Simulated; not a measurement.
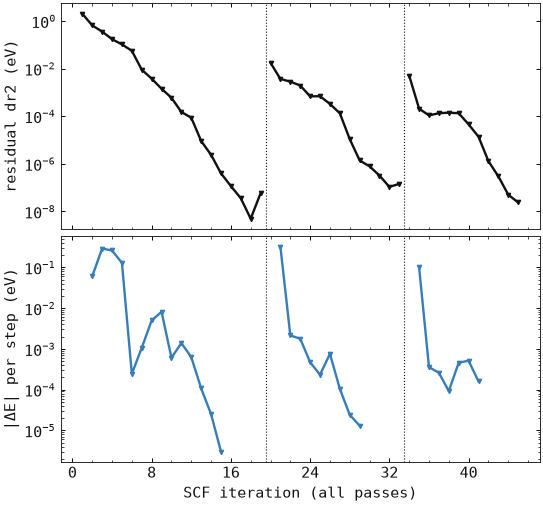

The plot shows the SCF iterations of a calculation: density residual dr2, step-to-step change of the Harris–Foulkes energy. Each stretch between dotted lines is the SCF of one geometry step of a relaxation. Energy differences below 3 × 10⁻⁶ eV aren't drawn. dr2 is the charge part; the magnetisation has a residual of its own.

- system: CoIr7 (Fm-3m, 8 atoms in the cell)
- method: DFT r2SCAN, scalar-relativistic, plane waves, PAW; cutoff 500 eV, 8×8×8 k-mesh, Gaussian smearing of 0.1 eV, collinear spins

**How did this run end?**

It was still iterating, at step 45, when the time limit ended it. There are 3 passes, of 19, 14 and 12 iterations. In pass 3, the residual is still falling at the last step (down to 2.3 × 10⁻⁸).

Run time: the r2SCAN cell relaxation behind this was stopped at its time limit after 8.5 min of wall time on one thread of Intel Xeon at 2.5 GHz (Skylake/Cascade Lake). Shared host; development build.
